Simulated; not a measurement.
# LaTe: what the fields show

Input

```
crystal:
  lattice:
    - [0.0, 3.1956700033, 3.1956700033]
    - [3.1956700033, 0.0, 3.1956700033]
    - [3.1956700033, 3.1956700033, 0.0]
  atoms:
    - { symbol: La, position: [0.0, 0.0, 0.0] }
    - { symbol: Te, position: [0.5, 0.5, 0.5] }
basis:
  ecutwfc: 420
kpoints:
  mp_grid: { grid: [12, 12, 12] }
hamiltonian:
  xc: pbesol
scf:
  occupations: { method: fermi_dirac, width: 0.15 }
output:
  forces: true
  stress: true
  eigenvalues: true
  write_density: true
  write_potential: true
  elf: true
  volumetric_format: npy
relax:
  adjacent_minimum: "off"
  f_tol: 0.001
  max_steps: 60
  cell: { stress_tol: 0.01 }
```

Run with:

```sh
dft run input.yaml --threads 1 --pin off --max-ram 2560MiB --backend cpu --events-out ev --progress --plain --runs-dir out
```

Below, planes, directions and counts refer to the conventional cell (a = 6.40 Å, b = 6.40 Å, c = 6.40 Å, α = 90.00°, β = 90.00°, γ = 90.00°).

The fields are those of the run's last geometry, not of the input's.

Space group Fm-3m; computed without spin polarisation.

Method: DFT PBEsol, scalar-relativistic, plane waves, PAW.

The density is the valence pseudo-density of a PAW calculation; it isn't the true density close to the nuclei.

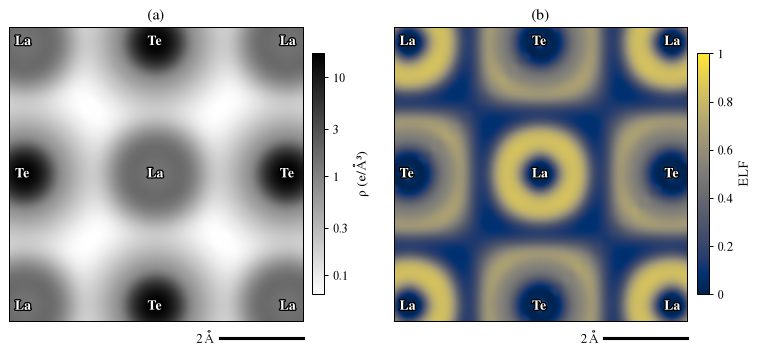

Figure 1. (a) valence pseudo-density; (b) ELF on the (001) plane of the conventional cell.

Question: What does the map show?

Answer: Atoms in the plane: La and Te. La–Te (3.20 Å): the density is about 0.21 e/Å³ at the midpoint; the ELF peaks at about 0.65 in the valence shell of Te, 1.2 Å from its nucleus, and drops to about 0.15 between the two atoms. Between the atoms the lowest density in this plane is 0.06 e/Å³. The features right at La lie inside the PAW spheres, where the map follows smoothed inner orbitals and isn't to be read closely.

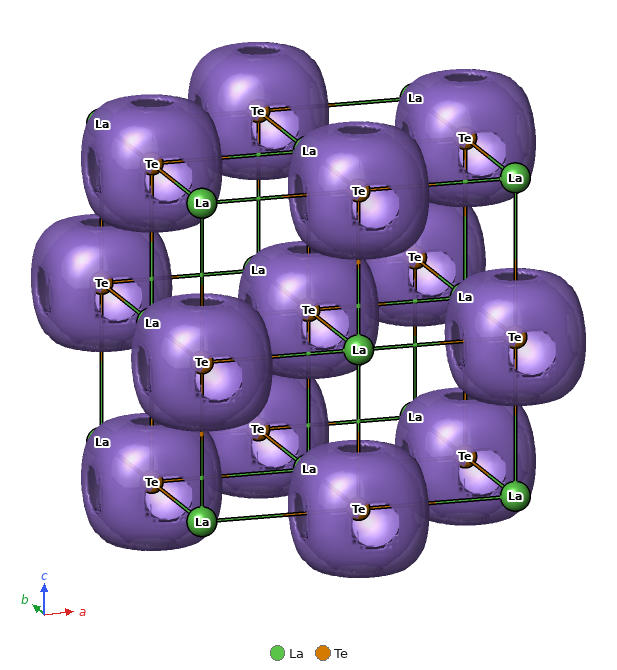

Figure 2. Isosurface of the ELF at 0.65 (purple), seen slightly off an axis. Core shells and regions of very low density are left out. Sticks mark near contacts.

Question: Describe the localisation domains.

Answer: The surface consists of four regions wrapped around Te (the valence shell of each), counted in one cell of 8 atoms. Regions shared between cells count once.

Question: Does the calculation make it a metal, or give it a gap?

Answer: It is gapless in this calculation (a metal or semimetal).

Run time: a run of the PBEsol cell relaxation behind this (2 atoms in its input) took 17 s of wall time on one thread of Intel Xeon Platinum 8488C (Sapphire Rapids). The host was shared, and the program was a development build.
